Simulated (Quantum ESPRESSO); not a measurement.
# Zone-centre vibrations of PbS

Galena (PbS) in the cubic space group Fm3̄m, a = 5.988 Å. Zone-centre modes computed with optB88-vdW in Quantum ESPRESSO, at the computed lattice constants. Each line is drawn with a width of 4 cm⁻¹, chosen for the plot; the lines are those of transverse modes, and the longitudinal ones of polar modes lie higher.

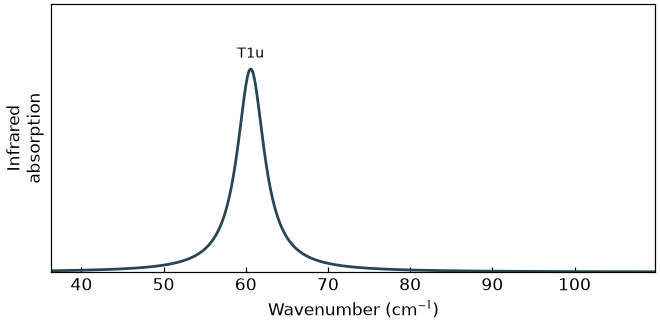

With two atoms in the primitive cell there are 3 optical modes. The two transverse ones lie at 60.6 cm⁻¹; the longitudinal one is lifted by its electric field.

The lowest polar modes of PbS at the zone centre depend strongly on volume, functional and k-points, so their values here are no measure of the real ones.

Wall times in the study that this comes from, which may hold more runs than are used here (optB88-vdW, PbS, 2 atoms, k-mesh 12×12×12, cutoff 40 Ry), on shared hosts:

| program | run | hardware | wall time |
| --- | --- | --- | --- |
| Quantum ESPRESSO's pw.x | SCF | 4 MPI ranks of AMD EPYC 7B13 (Zen 3) | 35 s |
| Quantum ESPRESSO's ph.x | phonons by linear response | 4 MPI ranks of AMD EPYC 7B13 (Zen 3) | 3.5 min |
| Quantum ESPRESSO's dynmat.x | zone-centre modes, IR and Raman | 1 thread of AMD EPYC 7B13 (Zen 3) | 0.65 s |

Each time is that of one step. Some steps read the files of earlier runs, which need not all be listed here.

[This study's Quantum ESPRESSO runs used version 7.5.]
